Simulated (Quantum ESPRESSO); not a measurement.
# Neighbours in CrBrO, shell by shell

CrBrO (space group Pmmn, No. 59), with a = 3.257 Å, b = 3.833 Å and c = 8.409 Å. This is the relaxed structure, by PBEsol in Quantum ESPRESSO.

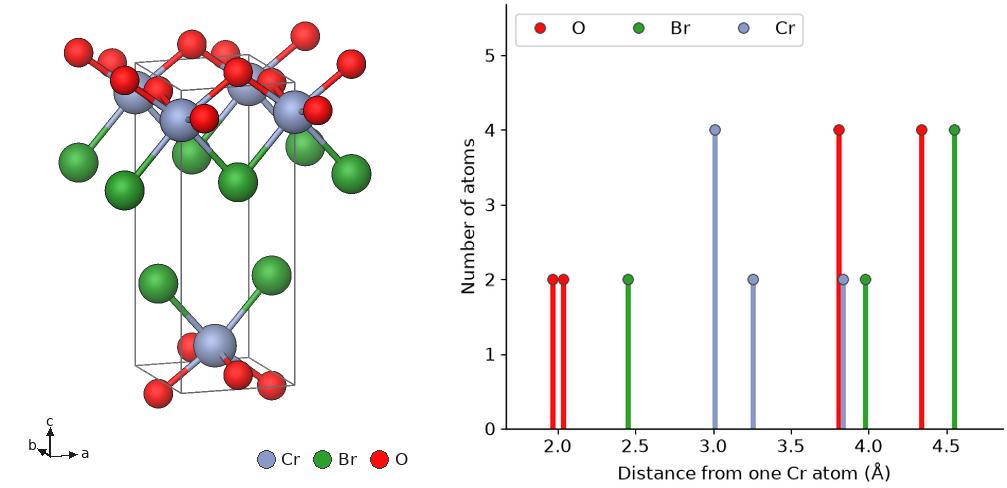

Counting outward from one Cr, the atoms come in shells: 2 O at 1.96 Å, 2 O at 2.04 Å, 2 Br at 2.45 Å and 4 Cr at 3.01 Å. These are the distances at which a pair distribution function of the crystal peaks. The nearest other Cr atoms lie 3.01 Å away, 1.53 times as far as the first shell.

| distance (Å) | element | atoms |
| --- | --- | --- |
| 1.965 | O | 2 |
| 2.036 | O | 2 |
| 2.452 | Br | 2 |
| 3.011 | Cr | 4 |
| 3.257 | Cr | 2 |
| 3.804 | O | 4 |
| 3.833 | Cr | 2 |
| 3.980 | Br | 2 |
| 4.340 | O | 4 |
| 4.550 | Br | 4 |

The run (Quantum ESPRESSO's pw.x, cell relaxation, PBEsol, spin-polarised, CrBrO, 6 atoms, k-mesh 6×6×4, cutoff 612.3 eV) took 9.2 min on 8 MPI ranks of Arm Neoverse V2, shared host.

[This study's Quantum ESPRESSO runs used version 7.5.]
